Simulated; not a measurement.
**Hf2Zn: geometry relaxation (part 1 of 2)**

Hf2Zn (slab, 6 atoms in the cell), computed with DFT PBE, scalar-relativistic, plane waves, PAW, no spin polarisation.

The structure derives from a Materials Project entry. The input holds or restrains some coordinates. Forces given for the steps count only the free coordinates. It belongs to a series of runs on one base structure; here: clean surface, atoms relaxed.

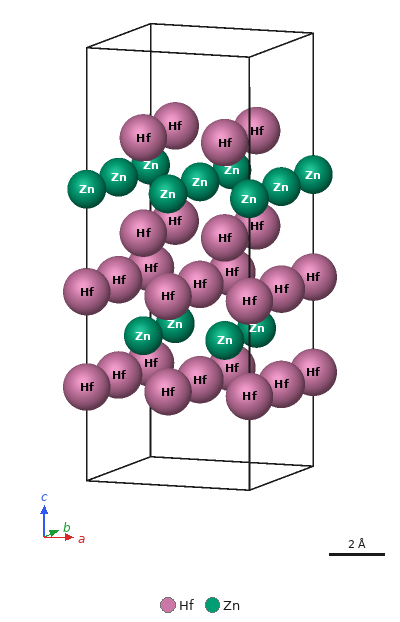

Figure 1. The structure as given in the input (spheres-only view of the 2 × 2 repeat of the cell, with the vacuum cut short, seen slightly off an axis). An atom can appear more than once, as a periodic image.

## Input file
```yaml
crystal:
  lattice:
    - [3.22446031, 0.0, 0.0]
    - [0.0, 3.22446031, 0.0]
    - [0.0, 0.0, 29.1561427818]
  atoms:
    - { symbol: Hf, position: [0.0, 0.0, 0.3429808969] }
    - { symbol: Zn, position: [0.5, 0.5, 0.4039370023] }
    - { symbol: Hf, position: [0.0, 0.0, 0.4648931078] }
    - { symbol: Hf, position: [0.5, 0.5, 0.5351068922] }
    - { symbol: Zn, position: [0.0, 0.0, 0.5960629977] }
    - { symbol: Hf, position: [0.5, 0.5, 0.6570191031] }
basis:
  ecutwfc: 420.0
  fft_grid_basis: typed
kpoints:
  mp_grid: { grid: [8, 8, 1] }
hamiltonian:
  xc: pbe
  pseudopotentials: { kind: paw }
scf:
  occupations: { method: gaussian, width: 0.1 }
output:
  forces: true
  eigenvalues: true
efield:
  axis: 3
  dipole_correction: true
  ramp_width: 0.04
relax:
  adjacent_minimum: "off"
  f_tol: 0.04
  max_steps: 40
  constraints: [{ sites: [0, 1, 2] }]
```

Run as:
```bash
dft run input.yaml --threads 1 --pin off --max-ram 2211MiB --backend cpu --events-out ev --progress --plain --runs-dir out
```

## Log
```
Engine: dft, aarch64-unknown-linux-gnu
Pseudopotentials: kind: paw
Pseudopotential: Hf, paw, valence charge 26, recommended cutoff 420 eV (normal), Hf.paw
Pseudopotential: Zn, paw, valence charge 12, recommended cutoff 420 eV (normal), Zn.paw
Functional definition: PBE
  parameter kappa = 0.804
  parameter beta = 0.06672455060314922
  exchange = pbe_x(kappa = kappa, mu = beta*pi^2/3)
  correlation = pbe_c(beta = beta)
Crystal: 6 atoms, lattice volume = 303.141 Å³
Basis set: ecut = 420 eV, 5969 PW (Γ), exchange–correlation on 48×48×400 points (8 copies of the dense FFT grid, shifted against one another)
Bands: 77, of which v1, the nominal top of the filled ones, is band 64 counted from 1 (63 counted from 0)
Symmetry: 8 space group operations
k-points: 15 of 64
Non-local potential: Hf, projectors of the file, l = 0: 3, l = 1: 2, l = 2: 2, l = 3: 3
Non-local potential: Zn, projectors of the file, l = 0: 2, l = 1: 2, l = 2: 3, l = 3: 1
PAW form: soft (Blöchl's): semilocal exchange-correlation on the pseudo side does not see the compensation charge
PAW one-centre angular grid: Hf, 590 points (default); XC on 64 Gauss nodes
PAW one-centre angular grid: Zn, 590 points (default); XC on 64 Gauss nodes
Initial density: superposition of atomic densities (neutral atoms: chi_scale 0, normalization atom), corrected by the library's trained network
Initial wavefunctions: pseudopotential atomic-orbital guess
Functional: x = pbe(κ = 0.804, μ = 0.2195149727645171), c = pbe(β = 0.06672455060314922)
SCF iter   1: F=—  HF=-69521.484759 eV  |F-HF|=—  |Δ(HF+E_count)|=         —  Δρ=3.71e-3  dr2=6.78e-1  ethr=1.77e-3  p=0.000 e·Å  D=3.34e-14 V/Å  ΔV_dip=-0.00 eV  dr2_dipole=4.09e-6  V_vac-E_F(+/−)=3.72/3.72 eV  ⟨swp⟩=7.4  Hψ=4214  notcnv=0  defer=1
efield: sawtooth ramp at fractional position 0.9800 (placed from the atoms, in the widest stretch of the axis that holds none; the zero of the levels goes with the place), width 0.0400; the density the first Hamiltonian is built on has a dipole p = 0.000 e·Å; the dipole correction subtracts the counter field D = 3.34e-14 V/Å, which shifts the + side's vacuum level by -0.00 eV against the − side's; the planar-averaged density in the ramp window peaks in size at 7.7e-6 e/Å³
preconditioner: auto → LDOS  [metal: Δε(μ)=0.023 eV  Ē_g=15.465 eV  σ=0.100 eV  W_gap=0.13  n_scr=72 (ndim 8)  ℏωp=23.4 eV  f_vac=0.555  D(μ)=8.47/eV (n_scr^D=64)  β→1.0]
SCF iter   2: F=—  HF=-69521.454767 eV  |F-HF|=—  |Δ(HF+E_count)|=   3.00e-2  Δρ=2.07e-3  dr2=1.27e-1  ethr=5.30e-4  p=0.000 e·Å  D=3.10e-6 V/Å  ΔV_dip=-0.00 eV  dr2_dipole=6.54e-6  V_vac-E_F(+/−)=3.93/3.93 eV  ⟨swp⟩=2.0  Hψ=1640  notcnv=0  defer=64
SCF iter   3: F=—  HF=-69521.450724 eV  |F-HF|=—  |Δ(HF+E_count)|=   4.04e-3  Δρ=1.29e-3  dr2=2.18e-2  ethr=9.90e-5  p=0.000 e·Å  D=7.68e-6 V/Å  ΔV_dip=-0.00 eV  dr2_dipole=3.57e-8  V_vac-E_F(+/−)=3.95/3.95 eV  ⟨swp⟩=2.1  Hψ=1534  notcnv=0  defer=64
SCF iter   4: F=—  HF=-69521.449493 eV  |F-HF|=—  |Δ(HF+E_count)|=   1.23e-3  Δρ=8.39e-4  dr2=3.70e-3  ethr=1.70e-5  p=0.000 e·Å  D=8.09e-6 V/Å  ΔV_dip=-0.00 eV  dr2_dipole=1.00e-7  V_vac-E_F(+/−)=3.97/3.97 eV  ⟨swp⟩=2.0  Hψ=1590  notcnv=0  defer=57
SCF iter   5: F=—  HF=-69521.449084 eV  |F-HF|=—  |Δ(HF+E_count)|=   4.09e-4  Δρ=2.46e-4  dr2=2.08e-4  ethr=2.89e-6  p=0.000 e·Å  D=7.37e-6 V/Å  ΔV_dip=-0.00 eV  dr2_dipole=2.01e-7  V_vac-E_F(+/−)=3.98/3.98 eV  ⟨swp⟩=2.2  Hψ=1543  notcnv=0  defer=58
SCF iter   6: F=-69521.449173 eV  HF=-69521.449134 eV  |F-HF|=3.88e-5  |Δ(HF+E_count)|=   4.99e-5  Δρ=9.58e-5  dr2=3.18e-5  ethr=3.12e-8  p=0.000 e·Å  D=5.58e-6 V/Å  ΔV_dip=-0.00 eV  dr2_dipole=7.09e-8  V_vac-E_F(+/−)=3.99/3.99 eV  ⟨swp⟩=11.3  Hψ=6631  notcnv=0
SCF 1 converged in 6 iterations: F = -69521.449173 eV  dr2 = 3.18e-5
  greatest PAW one-centre occupation: 0.998 electrons in one spin orbital (limit 2), on the Hf atom at site 3 (counted from 0), in its partial waves of l = 0
relax step   1: F+E_penalty+E_count = -69521.44917272 eV  Δ(F+E_penalty+E_count) = +0.000e0 eV  max|allowed force component| = 4.558e-1 eV/Å  Δτ_max = 0.0000 Å  (6 SCF iters, dr2 threshold 4.00e-5 eV, accepted)
Initial density: handed on by an earlier stage of this run
Initial wavefunctions: those handed on with the density
iter 1 solved again at ethr=1.94e-3 eV; its pass at ethr=3.10e-3 eV (dr2=2.48e0 eV) is discarded
SCF iter   1: F=—  HF=-69521.462471 eV  |F-HF|=—  |Δ(HF+E_count)|=         —  Δρ=6.90e-3  dr2=2.29e0  ethr=1.94e-3  p=0.000 e·Å  D=6.07e-6 V/Å  ΔV_dip=-0.00 eV  dr2_dipole=1.09e0  V_vac-E_F(+/−)=3.96/3.96 eV  ⟨swp⟩=1.0  Hψ=3565  notcnv=0  defer=40
efield: sawtooth ramp at fractional position 0.9800 (handed on by an earlier solve), width 0.0400; the density the first Hamiltonian is built on has a dipole p = 0.000 e·Å; the dipole correction subtracts the counter field D = 6.07e-6 V/Å, which shifts the + side's vacuum level by -0.00 eV against the − side's; the planar-averaged density in the ramp window peaks in size at 2.0e-6 e/Å³
preconditioner: auto → LDOS  [metal: Δε(μ)=0.025 eV  Ē_g=15.471 eV  σ=0.100 eV  W_gap=0.14  n_scr=72 (ndim 8)  ℏωp=23.4 eV  f_vac=0.562  D(μ)=8.46/eV (n_scr^D=64)  β→1.0]
SCF iter   2: F=—  HF=-69521.434475 eV  |F-HF|=—  |Δ(HF+E_count)|=   2.80e-2  Δρ=4.00e-3  dr2=2.76e-1  ethr=1.79e-3  p=0.006 e·Å  D=3.44e-3 V/Å  ΔV_dip=-0.10 eV  dr2_dipole=3.07e-2  V_vac-E_F(+/−)=3.91/4.01 eV  ⟨swp⟩=2.0  Hψ=1307  notcnv=0  defer=41
SCF iter   3: F=—  HF=-69521.411626 eV  |F-HF|=—  |Δ(HF+E_count)|=   2.28e-2  Δρ=1.78e-3  dr2=4.59e-2  ethr=2.16e-4  p=0.002 e·Å  D=1.40e-3 V/Å  ΔV_dip=-0.04 eV  dr2_dipole=1.58e-2  V_vac-E_F(+/−)=3.97/4.01 eV  ⟨swp⟩=2.1  Hψ=1713  notcnv=0  defer=58
SCF iter   4: F=—  HF=-69521.407468 eV  |F-HF|=—  |Δ(HF+E_count)|=   4.16e-3  Δρ=7.00e-4  dr2=2.91e-3  ethr=3.58e-5  p=0.002 e·Å  D=9.22e-4 V/Å  ΔV_dip=-0.03 eV  dr2_dipole=3.76e-4  V_vac-E_F(+/−)=3.98/4.01 eV  ⟨swp⟩=2.0  Hψ=1713  notcnv=0  defer=58
SCF iter   5: F=—  HF=-69521.407269 eV  |F-HF|=—  |Δ(HF+E_count)|=   1.99e-4  Δρ=5.06e-4  dr2=3.95e-3  ethr=2.28e-6  p=0.000 e·Å  D=1.10e-4 V/Å  ΔV_dip=-0.00 eV  dr2_dipole=2.65e-3  V_vac-E_F(+/−)=4.01/4.01 eV  ⟨swp⟩=2.2  Hψ=1790  notcnv=0  defer=58
SCF iter   6: F=—  HF=-69521.407393 eV  |F-HF|=—  |Δ(HF+E_count)|=   1.24e-4  Δρ=2.90e-4  dr2=4.57e-4  ethr=2.28e-6  p=-0.002 e·Å  D=-1.08e-3 V/Å  ΔV_dip=0.03 eV  dr2_dipole=2.13e-4  V_vac-E_F(+/−)=4.04/4.01 eV  ⟨swp⟩=2.0  Hψ=1346  notcnv=0  defer=58
SCF iter   7: F=—  HF=-69521.407379 eV  |F-HF|=—  |Δ(HF+E_count)|=   1.39e-5  Δρ=1.22e-4  dr2=2.33e-4  ethr=3.57e-7  p=-0.003 e·Å  D=-1.69e-3 V/Å  ΔV_dip=0.05 eV  dr2_dipole=4.83e-5  V_vac-E_F(+/−)=4.06/4.01 eV  ⟨swp⟩=2.0  Hψ=1748  notcnv=0  defer=59
SCF iter   8: F=—  HF=-69521.407406 eV  |F-HF|=—  |Δ(HF+E_count)|=   2.73e-5  Δρ=6.34e-5  dr2=6.24e-5  ethr=1.82e-7  p=-0.003 e·Å  D=-2.04e-3 V/Å  ΔV_dip=0.06 eV  dr2_dipole=3.49e-6  V_vac-E_F(+/−)=4.07/4.01 eV  ⟨swp⟩=1.6  Hψ=1129  notcnv=0  defer=59
SCF iter   9: F=—  HF=-69521.407441 eV  |F-HF|=—  |Δ(HF+E_count)|=   3.46e-5  Δρ=2.69e-5  dr2=3.25e-5  ethr=4.87e-8  p=-0.005 e·Å  D=-2.71e-3 V/Å  ΔV_dip=0.08 eV  dr2_dipole=1.21e-5  V_vac-E_F(+/−)=4.09/4.01 eV  ⟨swp⟩=2.2  Hψ=1265  notcnv=0  defer=59
SCF iter  10: F=-69521.407437 eV  HF=-69521.407444 eV  |F-HF|=6.86e-6  |Δ(HF+E_count)|=   2.93e-6  Δρ=1.61e-5  dr2=5.81e-6  ethr=1.01e-8  p=-0.005 e·Å  D=-2.93e-3 V/Å  ΔV_dip=0.09 eV  dr2_dipole=2.35e-6  V_vac-E_F(+/−)=4.10/4.01 eV  ⟨swp⟩=12.3  Hψ=6276  notcnv=0
SCF 2 converged in 10 iterations: F = -69521.407437 eV  dr2 = 5.81e-6
relax step   2: F+E_penalty+E_count = -69521.40743702 eV  Δ(F+E_penalty+E_count) = +4.174e-2 eV  max|allowed force component| = 1.081e0 eV/Å  Δτ_max = 0.1660 Å  (10 SCF iters, dr2 threshold 1.30e-5 eV, rejected (line search))
iter 1 solved again at ethr=1.97e-3 eV; its pass at ethr=3.10e-3 eV (dr2=2.52e0 eV) is discarded
SCF iter   1: F=—  HF=-69521.517697 eV  |F-HF|=—  |Δ(HF+E_count)|=         —  Δρ=6.18e-3  dr2=2.57e0  ethr=1.97e-3  p=-0.005 e·Å  D=-2.94e-3 V/Å  ΔV_dip=0.09 eV  dr2_dipole=1.20e0  V_vac-E_F(+/−)=4.12/4.04 eV  ⟨swp⟩=1.0  Hψ=3570  notcnv=0  defer=45
efield: sawtooth ramp at fractional position 0.9800 (handed on by an earlier solve), width 0.0400; the density the first Hamiltonian is built on has a dipole p = -0.005 e·Å; the dipole correction subtracts the counter field D = -2.94e-3 V/Å, which shifts the + side's vacuum level by +0.09 eV against the − side's; the planar-averaged density in the ramp window peaks in size at 6.0e-6 e/Å³
preconditioner: auto → LDOS  [metal: Δε(μ)=0.029 eV  Ē_g=15.398 eV  σ=0.100 eV  W_gap=0.16  n_scr=72 (ndim 8)  ℏωp=23.4 eV  f_vac=0.557  D(μ)=9.39/eV (n_scr^D=72)  β→1.0]
SCF iter   2: F=—  HF=-69521.480895 eV  |F-HF|=—  |Δ(HF+E_count)|=   3.68e-2  Δρ=2.57e-3  dr2=8.59e-2  ethr=1.97e-3  p=-0.010 e·Å  D=-6.21e-3 V/Å  ΔV_dip=0.18 eV  dr2_dipole=1.62e-2  V_vac-E_F(+/−)=4.18/3.99 eV  ⟨swp⟩=2.0  Hψ=1188  notcnv=0  defer=45
SCF iter   3: F=—  HF=-69521.476146 eV  |F-HF|=—  |Δ(HF+E_count)|=   4.75e-3  Δρ=1.75e-3  dr2=2.66e-2  ethr=6.71e-5  p=-0.008 e·Å  D=-4.58e-3 V/Å  ΔV_dip=0.13 eV  dr2_dipole=8.04e-3  V_vac-E_F(+/−)=4.13/4.00 eV  ⟨swp⟩=2.0  Hψ=2087  notcnv=0  defer=52
SCF iter   4: F=—  HF=-69521.473813 eV  |F-HF|=—  |Δ(HF+E_count)|=   2.33e-3  Δρ=7.84e-4  dr2=1.92e-3  ethr=2.08e-5  p=-0.007 e·Å  D=-4.44e-3 V/Å  ΔV_dip=0.13 eV  dr2_dipole=1.62e-4  V_vac-E_F(+/−)=4.13/4.00 eV  ⟨swp⟩=2.0  Hψ=1968  notcnv=0  defer=55
SCF iter   5: F=—  HF=-69521.473603 eV  |F-HF|=—  |Δ(HF+E_count)|=   2.11e-4  Δρ=3.53e-4  dr2=5.33e-4  ethr=1.50e-6  p=-0.007 e·Å  D=-4.13e-3 V/Å  ΔV_dip=0.12 eV  dr2_dipole=6.67e-5  V_vac-E_F(+/−)=4.12/4.00 eV  ⟨swp⟩=2.7  Hψ=1935  notcnv=0  defer=62
SCF iter   6: F=—  HF=-69521.473601 eV  |F-HF|=—  |Δ(HF+E_count)|=   2.35e-6  Δρ=1.01e-4  dr2=1.01e-4  ethr=4.16e-7  p=-0.006 e·Å  D=-3.80e-3 V/Å  ΔV_dip=0.11 eV  dr2_dipole=4.18e-5  V_vac-E_F(+/−)=4.11/4.00 eV  ⟨swp⟩=2.0  Hψ=1390  notcnv=0  defer=62
SCF iter   7: F=—  HF=-69521.473646 eV  |F-HF|=—  |Δ(HF+E_count)|=   4.57e-5  Δρ=5.08e-5  dr2=3.66e-5  ethr=7.87e-8  p=-0.006 e·Å  D=-3.45e-3 V/Å  ΔV_dip=0.10 eV  dr2_dipole=2.94e-6  V_vac-E_F(+/−)=4.10/4.00 eV  ⟨swp⟩=2.0  Hψ=1691  notcnv=0  defer=62
SCF iter   8: F=—  HF=-69521.473579 eV  |F-HF|=—  |Δ(HF+E_count)|=   6.71e-5  Δρ=2.56e-5  dr2=5.84e-6  ethr=2.86e-8  p=-0.005 e·Å  D=-3.14e-3 V/Å  ΔV_dip=0.09 eV  dr2_dipole=1.42e-6  V_vac-E_F(+/−)=4.09/4.00 eV  ⟨swp⟩=2.1  Hψ=1229  notcnv=0  defer=62
SCF iter   9: F=—  HF=-69521.473584 eV  |F-HF|=—  |Δ(HF+E_count)|=   4.64e-6  Δρ=1.42e-5  dr2=5.34e-6  ethr=4.56e-9  p=-0.005 e·Å  D=-2.94e-3 V/Å  ΔV_dip=0.09 eV  dr2_dipole=1.54e-6  V_vac-E_F(+/−)=4.09/4.00 eV  ⟨swp⟩=2.3  Hψ=1602  notcnv=0  defer=62
SCF iter  10: F=—  HF=-69521.473585 eV  |F-HF|=—  |Δ(HF+E_count)|=   9.02e-7  Δρ=1.35e-5  dr2=7.36e-6  ethr=4.17e-9  p=-0.005 e·Å  D=-2.86e-3 V/Å  ΔV_dip=0.08 eV  dr2_dipole=3.47e-6  V_vac-E_F(+/−)=4.09/4.00 eV  ⟨swp⟩=2.0  Hψ=1360  notcnv=0  defer=62
SCF iter  11: F=—  HF=-69521.473585 eV  |F-HF|=—  |Δ(HF+E_count)|=   3.44e-8  Δρ=7.99e-6  dr2=3.95e-6  ethr=4.17e-9  p=-0.005 e·Å  D=-2.81e-3 V/Å  ΔV_dip=0.08 eV  dr2_dipole=2.10e-6  V_vac-E_F(+/−)=4.08/4.00 eV  ⟨swp⟩=2.0  Hψ=1244  notcnv=0  defer=62
SCF iter  12: F=—  HF=-69521.473585 eV  |F-HF|=—  |Δ(HF+E_count)|=   1.70e-7  Δρ=3.13e-6  dr2=1.93e-7  ethr=3.09e-9  p=-0.005 e·Å  D=-2.78e-3 V/Å  ΔV_dip=0.08 eV  dr2_dipole=8.46e-8  V_vac-E_F(+/−)=4.08/4.00 eV  ⟨swp⟩=1.3  Hψ=1097  notcnv=0  defer=62
SCF iter  13: F=-69521.473585 eV  HF=-69521.473585 eV  |F-HF|=1.45e-8  |Δ(HF+E_count)|=   6.98e-8  Δρ=1.63e-6  dr2=1.17e-8  ethr=7.81e-11  p=-0.005 e·Å  D=-2.78e-3 V/Å  ΔV_dip=0.08 eV  dr2_dipole=2.66e-9  V_vac-E_F(+/−)=4.08/4.00 eV  ⟨swp⟩=12.8  Hψ=5281  notcnv=0
SCF 3 converged in 13 iterations: F = -69521.473585 eV  dr2 = 1.17e-8
relax step   3: F+E_penalty+E_count = -69521.47358497 eV  Δ(F+E_penalty+E_count) = -2.441e-2 eV  max|allowed force component| = 5.300e-2 eV/Å  Δτ_max = 0.0451 Å  (13 SCF iters, accepted)
```

Time and hardware: the PBE relaxation behind this (6 atoms in its input) took 4.8 min of wall time on one thread of Arm Neoverse N1, with a peak memory of 0.63 GiB. The host was shared, so the time is rough. The program was a development build.
